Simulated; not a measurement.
# Mg: single points about a listed cell, part 2 of 2

How do energy, forces, pressure and gap of Mg change under moves of single atoms, further strains and shifts, swapped elements? Each case is one self-consistent run.

DFT PBE, scalar-relativistic, plane waves, PAW.

## Step 9: A change within the space group

The change: strain xx, yy, zz, yz, xz, xy = +6.2, +6.2, -2.8, +0.0, +0.0, +0.0 %.

File input.yaml:

```yaml
crystal:
  lattice:
    - [3.409433798, 0.0, 0.0]
    - [-1.7047168989, 2.9526562816, 0.0]
    - [0.0, 0.0, 5.0663685821]
  atoms:
    - { symbol: Mg, position: [0.3333333333, 0.6666666667, 0.25] }
    - { symbol: Mg, position: [0.6666666667, 0.3333333333, 0.75] }
basis:
  ecutwfc: 420
kpoints:
  mp_grid: { grid: [12, 12, 8] }
hamiltonian:
  xc: pbe
scf:
  occupations: { method: gaussian, width: 0.1 }
output:
  forces: true
  stress: true
  eigenvalues: true
  populations: true
```

Log:

```text
Warning: RAYON_NUM_THREADS=1 ignored (pool sized by the plan → 1); use --threads N
Engine: dft, x86_64-unknown-linux-gnu
Pseudopotentials: kind: paw
Pseudopotential: Mg, paw, valence charge 10, recommended cutoff 420 eV (normal), Mg.paw
Functional definition: PBE
  parameter kappa = 0.804
  parameter beta = 0.06672455060314922
  exchange = pbe_x(kappa = kappa, mu = beta*pi^2/3)
  correlation = pbe_c(beta = beta)
Crystal: 2 atoms, lattice volume = 51.003 Å³
Basis set: ecut = 420 eV, 989 PW (Γ), exchange–correlation on 48×48×72 points (8 copies of the dense FFT grid, shifted against one another)
Bands: 14, of which v1, the nominal top of the filled ones, is band 10 counted from 1 (9 counted from 0)
Symmetry: 24 space group operations
Space group: P63/mmc (ITA 194), of the structure as read, at distance tolerance 3.7e-5 Å
k-points: 95 of 1152
Non-local potential: Mg, projectors of the file, l = 0: 3, l = 1: 2, l = 2: 1
PAW form: soft (Blöchl's): semilocal exchange-correlation on the pseudo side does not see the compensation charge
PAW one-centre angular grid: Mg, 110 points (default); XC on 64 Gauss nodes
Initial density: superposition of atomic densities (neutral atoms: chi_scale 0, normalization atom), corrected by the library's trained network
Initial wavefunctions: pseudopotential atomic-orbital guess
Functional: x = pbe(κ = 0.804, μ = 0.2195149727645171), c = pbe(β = 0.06672455060314922)
SCF iter   1: F=—  HF=-3847.531704 eV  |F-HF|=—  |Δ(HF+E_count)|=         —  Δρ=8.88e-4  dr2=4.68e-4  ethr=1.77e-3  ⟨swp⟩=5.0  Hψ=6695  notcnv=0
preconditioner: auto → none  [metal: Δε(μ)=0.079 eV  Ē_g=6.414 eV  σ=0.100 eV  W_gap=0.40  n_scr=8 (ndim 8)  ℏωp=10.4 eV  f_vac=0.000  D(μ)=1.07/eV (n_scr^D=2)  sad-step TF]
SCF iter   2: F=—  HF=-3847.531325 eV  |F-HF|=—  |Δ(HF+E_count)|=   3.79e-4  Δρ=5.82e-4  dr2=2.13e-4  ethr=2.34e-6  ⟨swp⟩=2.0  Hψ=2742  notcnv=0
SCF iter   3: F=—  HF=-3847.531350 eV  |F-HF|=—  |Δ(HF+E_count)|=   2.54e-5  Δρ=2.44e-4  dr2=1.66e-5  ethr=1.06e-6  ⟨swp⟩=2.0  Hψ=2275  notcnv=0
SCF iter   4: F=—  HF=-3847.531314 eV  |F-HF|=—  |Δ(HF+E_count)|=   3.59e-5  Δρ=1.04e-4  dr2=1.88e-6  ethr=8.28e-8  ⟨swp⟩=2.4  Hψ=2250  notcnv=0
SCF iter   5: F=—  HF=-3847.531312 eV  |F-HF|=—  |Δ(HF+E_count)|=   2.21e-6  Δρ=2.62e-5  dr2=1.17e-7  ethr=9.38e-9  ⟨swp⟩=2.0  Hψ=2101  notcnv=0
SCF iter   6: F=-3847.531312 eV  HF=-3847.531312 eV  |F-HF|=5.12e-9  |Δ(HF+E_count)|=   1.34e-7  Δρ=3.74e-6  dr2=2.31e-9  ethr=5.00e-10  ⟨swp⟩=4.3  Hψ=4166  notcnv=0
SCF 1 converged in 6 iterations: F = -3847.531312 eV  dr2 = 2.31e-9
SCF converged after 6 iterations
Free energy (F): -3847.531312 eV
Harris-Foulkes:  -3847.531312 eV  (|F-HF|=5.12e-9)
Internal energy: -3847.525969 eV  (E = F + TS)
E sigma→0 (E₀):  -3847.528640 eV
Entropy (-TS):   -0.005343 eV (-2.672 meV/atom)
Fermi energy:    4.827470 eV
--- Per-component energies (eV) ---
  E_band       = -733.342378
  E_kinetic    = 148.379685
  E_local      = -3325.676683  (includes V_loc(G=0)·N_el)
  E_nonlocal   = 191.428763
  E_hartree    = 1191.190260
  E_xc         = -56.005628
  E_vxc        = -72.212676  (∫ρ·V_xc dr)
  E_paw        = -585.544901  (= ΣΔE_a)
  E_vpaw       = -57.639120  (= ΣTr[D̂ρ^β])
  E_aug_tail   = -0.000007  (compensation charges beyond the density's cutoff)
  E_ewald      = -1411.297457
  E_smearing   = -0.005343  (= −TS)
  E_closure    = 0.000000  (closes the sum)
  Σ components = -3847.531312   (vs F -3847.531312, Δ=0.00e0)
--- Forces (eV/Å), atoms counted from 1 ---
  atom   1  Mg    -0.00000000    -0.00000000     0.00000000
  atom   2  Mg     0.00000000     0.00000000    -0.00000000
  max |Σ_I F_I| component: 2.31e-17 eV/Å
--- Stress (GPa, compression-positive) ---
       -3.863740      -0.000000       0.000000
       -0.000000      -3.863740       0.000000
        0.000000       0.000000      -0.860448
  P = ⅓ Tr σ = -2.8626 GPa (-28.626 kbar)
--- Band table (eV; the first three rows and the last of 95) ---
  k-point 0: bands = ["-71.3344", "-71.3318", "-38.0994", "-38.0849", "-38.0849", "-38.0795", "-38.0795", "-38.0723", "-1.6677", "3.7731", "4.3854", "14.0044", "14.0044", "14.2909"]
  k-point 1: bands = ["-71.3343", "-71.3319", "-38.0984", "-38.0847", "-38.0847", "-38.0797", "-38.0797", "-38.0734", "-1.5756", "2.7273", "5.5899", "14.0768", "14.0768", "14.3715"]
  k-point 2: bands = ["-71.3340", "-71.3322", "-38.0955", "-38.0841", "-38.0841", "-38.0803", "-38.0803", "-38.0763", "-1.2998", "1.5883", "7.2040", "14.2927", "14.2927", "14.6093"]
  k-point 94: bands = ["-71.3324", "-71.3324", "-38.0961", "-38.0961", "-38.0898", "-38.0898", "-38.0783", "-38.0783", "4.8621", "4.8621", "5.4825", "5.4825", "5.8119", "5.8119"]
--- Löwdin populations: 2 sites ---
  site symbol       q [e]
     0     Mg      9.4687
     1     Mg      9.4687
  spilling = 0.053132 (of n_electrons = 20.000000)
```

Wall time 4.2 s (1 thread of an x86-64 CPU, shared host); peak memory 0.45 GiB.

Site by site:

| atom | Löwdin electrons |
| --- | --- |
| Mg1 | 9.47 |
| Mg2 | 9.47 |

The Löwdin counts miss 1.06 of the 20 electrons, which the atomic orbitals do not span, so they are no charges.

## Step 10: One atom moved

The change: atom 2 (Mg) moved by 0.15 Å.

File input.yaml:

```yaml
crystal:
  lattice:
    - [3.2092715325, 0.0, 0.0]
    - [-1.6046357662, 2.7793106748, 0.0]
    - [0.0, 0.0, 5.21033]
  atoms:
    - { symbol: Mg, position: [0.3333333333, 0.6666666667, 0.25] }
    - { symbol: Mg, position: [0.6936517752, 0.3873035502, 0.75] }
basis:
  ecutwfc: 420
kpoints:
  mp_grid: { grid: [15, 15, 8] }
hamiltonian:
  xc: pbe
scf:
  occupations: { method: gaussian, width: 0.1 }
output:
  forces: true
  stress: true
  eigenvalues: true
  populations: true
```

Log (excerpt; [...] marks lines left out):

```text
Warning: RAYON_NUM_THREADS=1 ignored (pool sized by the plan → 1); use --threads N
[...]
[... 3 set-up lines as earlier in the session ...]
[...]
Crystal: 2 atoms, lattice volume = 46.474 Å³
Basis set: ecut = 420 eV, 941 PW (Γ), exchange–correlation on 48×48×72 points (8 copies of the dense FFT grid, shifted against one another)
Bands: 14, of which v1, the nominal top of the filled ones, is band 10 counted from 1 (9 counted from 0)
Symmetry: 8 space group operations
Space group: Cmcm (ITA 63), of the structure as read, at distance tolerance 3.6e-5 Å
k-points: 320 of 1800
[...]
SCF iter   1: F=—  HF=-3847.599035 eV  |F-HF|=—  |Δ(HF+E_count)|=         —  Δρ=8.89e-4  dr2=4.36e-4  ethr=1.77e-3  ⟨swp⟩=5.0  Hψ=22419  notcnv=0
[...]
SCF iter   6: F=-3847.598656 eV  HF=-3847.598656 eV  |F-HF|=4.25e-9  |Δ(HF+E_count)|=   2.98e-9  Δρ=3.89e-6  dr2=2.76e-9  ethr=6.10e-11  ⟨swp⟩=2.1  Hψ=14169  notcnv=0
[...]
SCF converged after 6 iterations
Free energy (F): -3847.598656 eV
[...]
E sigma→0 (E₀):  -3847.596153 eV
Entropy (-TS):   -0.005006 eV (-2.503 meV/atom)
Fermi energy:    5.555531 eV
[...]
--- Forces (eV/Å), atoms counted from 1 ---
  atom   1  Mg     0.00000000     0.08404443     0.00000000
  atom   2  Mg    -0.00000000    -0.08404443     0.00000000
[...]
--- Stress (GPa, compression-positive) ---
        0.150820      -0.000000       0.000000
       -0.000000      -0.603528       0.000000
        0.000000       0.000000      -0.790648
  P = ⅓ Tr σ = -0.4145 GPa (-4.145 kbar)
--- Band table (eV; the first three rows and the last of 320) ---
  k-point 0: bands = ["-70.4673", "-70.4645", "-37.2376", "-37.2102", "-37.2083", "-37.2072", "-37.2061", "-37.2021", "-1.3274", "3.8937", "4.3104", "16.3999", "16.4409", "16.4464"]
[...]
--- Löwdin populations: 2 sites ---
  site symbol       q [e]
     0     Mg      9.4602
     1     Mg      9.4602
  spilling = 0.053981 (of n_electrons = 20.000000)
```

Wall time 11 s (1 thread of an x86-64 CPU, shared host); peak memory 0.55 GiB.

By site:

```csv
atom,Löwdin electrons
Mg1,9.46
Mg2,9.46
```

The Löwdin counts miss 1.08 of the 20 electrons, which the atomic orbitals do not span, so they are no charges.

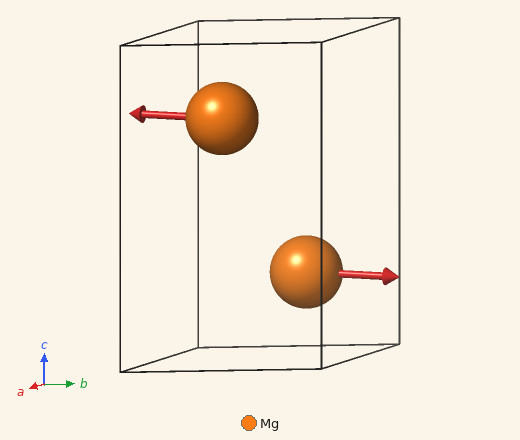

The distorted cell with the forces as red arrows; the longest stands for 0.08 eV/Å.

## Step 11: Results

The summary covers parts 1 to 2.

```
step                                                case  energy (meV/atom)  pressure (GPa)  largest force (eV/Å)  gap on the mesh (eV)
   3  substitution of an element, cell strained: Mg → Zn                n/a            -8.5                  0.00                  0.00
   4                a distortion that keeps the symmetry               +0.0             1.0                  0.00                  0.00
   6  substitution of an element, cell strained: Mg → Ca                n/a             1.0                  0.00                  0.00
   7                a distortion that keeps the symmetry              -12.1             0.7                  0.00                  0.00
   8                a distortion that keeps the symmetry               +7.4             0.7                  0.00                  0.00
   9                     a change within the space group             +24.6*            -2.9                  0.00                  0.00
  10                                      one atom moved               -9.1            -0.4                  0.08                  0.00
```

Energies are counted from step 4, with the smearing taken to zero; a star marks another k mesh, which can shift energies by itself, so starred rows don't rank against the others. Other atoms or functionals have another zero of energy (n/a). A gap of 0.00 means none on the mesh at this level.

In words: Among the distorted cells of the listed formula and level the largest force, 0.08 eV/Å, comes in step 10, shared by 2 atoms. The pressure is 1.0 GPa in the smallest cell and -2.9 GPa in the largest; between them shape and moved atoms count too. The distorted cells of the listed formula and level show no gap on the mesh.
